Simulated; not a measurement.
# SiH₃O₄−: a spread of methods and bases, part 2 of 2

Gaussian basis; the settings change from run to run. Earlier steps stand in the parts before.

## 9. PBE0-DH/def2-mTZVP

Set apart from the defaults: a point charge of 2.00 e beside it.

Input file in.yaml:

```yaml
crystal:
  periodic: [false, false, false]
  atoms:
    - {symbol: O, position_ang: [-1.413526, 0.197759, 0.825050]}
    - {symbol: Si, position_ang: [-0.077975, 0.010881, 0.045630]}
    - {symbol: O, position_ang: [1.319282, 0.127537, 0.978782]}
    - {symbol: O, position_ang: [0.191906, 1.122101, -1.190952]}
    - {symbol: O, position_ang: [0.099014, -1.475058, -0.727304]}
    - {symbol: H, position_ang: [1.074096, 0.563758, 1.796605]}
    - {symbol: H, position_ang: [-0.653713, 1.525839, -1.393852]}
    - {symbol: H, position_ang: [-0.539094, -2.072826, -0.333940]}
basis:
  gaussian: {orbitals: def2-mTZVP, point_charges: [{charge: 2.00, position_ang: [5.546, -0.903, 0.162]}]}
total_charge: -1
hamiltonian: {xc: {name: PBE0-DH}}
output: {forces: true}
```

The run is started by

```
$ dft run in.yaml --threads 2 --pin off --events-out ev --progress --plain --max-ram 32768MiB --backend cpu
```

What it wrote:

```text
Functional definition: PBE0-DH
  name "PBE0-DH"
  cite "Brémond & Adamo, J. Chem. Phys. 135, 024106 (2011) doi:10.1063/1.3604569"
  cite "Perdew, Burke & Ernzerhof, Phys. Rev. Lett. 77, 3865 (1996) doi:10.1103/PhysRevLett.77.3865"
  parameter a = 1/2
  parameter c = 1/8
  exchange = (1 - a)*pbe_x + a*exact_x
  correlation = (1 - c)*pbe_c + c*(mp2_os + mp2_ss)
1132 factors; integrals over basis functions are off by at most 1.0e-3 eV
mean field evaluation 1: about -16106.8483 eV, gradient 5.8e1 eV
mean field evaluation 2: about -16106.8613 eV, gradient 5.9e1 eV
mean field evaluation 4: about -16112.3269 eV, gradient 8.8e0 eV
mean field evaluation 8: about -16112.4576 eV, gradient 2.2e-1 eV
mean field evaluation 16: about -16112.4577 eV, gradient 5.7e-5 eV
mean field -16112.45774742 eV, -592.1219008015 hartree, gradient 8.7e-6 eV, S^2 0.000000; 0 other end points of the search recorded, 0 dependent functions left out
9 core orbitals not correlated: weight in the atoms' cores, before any rotation towards them, 1.000 or more for the frozen orbitals, at most 0.000 for the correlated occupied ones
reference -16112.45776547 eV, -592.1219014648 hartree; 16, 16 occupied and 102, 102 virtual orbitals, 1132 factors
second order -30.59015425 eV of doubles, -0.00000000 eV of singles
the calculation of the forces begins
Total energy: -16116.28153475 eV, -592.2624223941 hartree
Atom 0 at    -1.413526     0.197759     0.825050 Å, force     0.770501    -0.100832    -0.065668 eV/Å
Atom 1 at    -0.077975     0.010881     0.045630 Å, force    -1.694437     0.204233    -0.442210 eV/Å
Atom 2 at     1.319282     0.127537     0.978782 Å, force     1.328317    -0.101328     0.232776 eV/Å
Atom 3 at     0.191906     1.122101    -1.190952 Å, force     0.366165    -0.232559     0.223891 eV/Å
Atom 4 at     0.099014    -1.475058    -0.727304 Å, force     0.526262     0.000320     0.155445 eV/Å
Atom 5 at     1.074096     0.563758     1.796605 Å, force    -0.127932     0.002611    -0.019113 eV/Å
Atom 6 at    -0.653713     1.525839    -1.393852 Å, force     0.021644     0.038566    -0.035208 eV/Å
Atom 7 at    -0.539094    -2.072826    -0.333940 Å, force    -0.055504    -0.010644    -0.065061 eV/Å
Dipole moment:    -0.264836     0.042974    -0.089989 e Å
```

It took 11 s on 2 threads, shared host; peak memory 0.48 GiB.

Largest force 1.763 eV/Å.

## 10. r2SCAN0/aug-pcseg-2

Options: coordinates scaled by 0.92.

Input file in.yaml:

```yaml
crystal:
  periodic: [false, false, false]
  atoms:
    - {symbol: O, position_ang: [-1.300444, 0.181938, 0.759046]}
    - {symbol: Si, position_ang: [-0.071737, 0.010010, 0.041979]}
    - {symbol: O, position_ang: [1.213739, 0.117334, 0.900480]}
    - {symbol: O, position_ang: [0.176554, 1.032333, -1.095676]}
    - {symbol: O, position_ang: [0.091093, -1.357054, -0.669119]}
    - {symbol: H, position_ang: [0.988168, 0.518658, 1.652877]}
    - {symbol: H, position_ang: [-0.601416, 1.403772, -1.282344]}
    - {symbol: H, position_ang: [-0.495967, -1.907000, -0.307225]}
basis:
  gaussian: {orbitals: aug-pcseg-2}
total_charge: -1
hamiltonian: {xc: {name: r2SCAN0}}
```

Launched as before.

What it wrote:

```text
Functional definition: r2SCAN0
  name "r2SCAN0"
  cite "Bursch, Neugebauer, Ehlert & Grimme, J. Chem. Phys. 156, 134105 (2022) doi:10.1063/5.0086040"
  cite "Furness, Kaplan, Ning, Perdew & Sun, J. Phys. Chem. Lett. 11, 8208 (2020) doi:10.1021/acs.jpclett.0c02405"
  cite "Furness, Kaplan, Ning, Perdew & Sun, J. Phys. Chem. Lett. 11, 9248 (2020) doi:10.1021/acs.jpclett.0c03077"
  parent r2scan
  parameter a = 0.25
  parameter k0 = 0.174
  parameter k1 = 0.065
  parameter a1 = 4.9479
  exchange = (1 - a)*r2scan_x(k0 = k0, k1 = k1, a1 = a1) + a*exact_x
  correlation = r2scan_c
1309 factors; their error is unknown
mean field evaluation 1: about -16109.6125 eV, gradient 7.2e1 eV
mean field evaluation 2: about -16085.7838 eV, gradient 1.3e2 eV
mean field evaluation 4: about -16117.4472 eV, gradient 6.9e0 eV
mean field evaluation 8: about -16117.5824 eV, gradient 2.7e-1 eV
mean field evaluation 16: about -16117.5825 eV, gradient 4.9e-5 eV
mean field -16117.58245262 eV, -592.3102302441 hartree, gradient 4.9e-5 eV, S^2 0.000000; 0 other end points of the search recorded, 0 dependent functions left out
reference -16117.58247151 eV, -592.3102309384 hartree; 25, 25 occupied and 278, 278 virtual orbitals, 1309 factors
Total energy: -16117.58247151 eV, -592.3102309384 hartree
```

Run time: 14 s. Hardware: 2 threads, shared host; peak memory 0.72 GiB.

## 11. The runs in one table

| level | charge | multiplicity | geometry | functions | energy (eV) | time |
| --- | --- | --- | --- | --- | --- | --- |
| CAM-B3LYP/def2-mTZVPP | -1 | 1 | relaxed | 138 | -16122.551 | 7 s |
| r2SCANh/6-31G* | -1 | 1 | relaxed | 85 | -16114.034 | 3.2 s |
| r2SCAN/def2-SVP | -1 | 1 | shaken | 89 | -16099.177 | 9 s |
| SPW92/ANO-RCC-VTZP | -1 | 1 | relaxed | 196 | -16057.930 | 3.9 s |
| SPW92/aug-pcseg-2 | 0 | 2 | shaken | 303 | -16031.660 | 58 s |
| r2SCAN/def2-SVPD | -1 | 3 | scaled | 140 | -16100.295 | 3 min |
| r2SCAN50/def2-SVP | -1 | 1 | relaxed | 89 | -16103.854 | 3.6 s |
| PBE0-DH/def2-mTZVP | -1 | 1 | relaxed, point charge | 127 | -16116.282 | 11 s |
| r2SCAN0/aug-pcseg-2 | -1 | 1 | scaled | 303 | -16117.582 | 14 s |

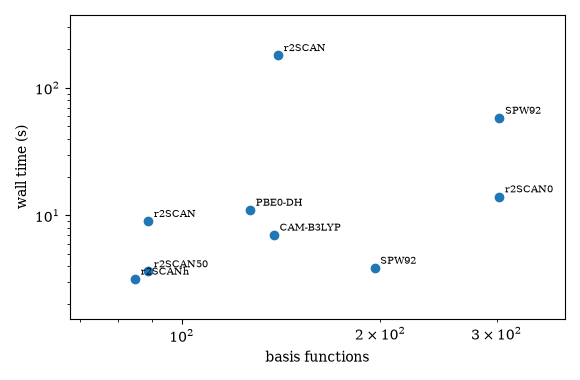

Wall time against the number of basis functions (shared host).

## 12. Summary of results

What follows sums up all 2 parts.

| quantity | value |
| --- | --- |
| runs | 9 |
| quickest | r2SCANh/6-31G*, 3.2 s |
| slowest | r2SCAN/def2-SVPD, 3 min |
| spread of total energies, same state and geometry | 64.6 eV |

In words: r2SCAN/def2-SVPD took 57 times as long as r2SCANh/6-31G*. The jobs differ in tasks and options as well as level. The totals spread over 65 eV; they can't be compared across methods or bases. Some of these runs are scalar-relativistic and others not, which shifts the totals of all-electron atoms past neon by eV; core potentials, where a basis has them, take the core out of the total altogether. At the PBE0-D4/def2-TZVPD geometry and in the same state, runs without warnings or point charges leave forces up to 0.55 eV/Å (r2SCAN50/def2-SVP), against 23.3 eV/Å where the atoms were moved.
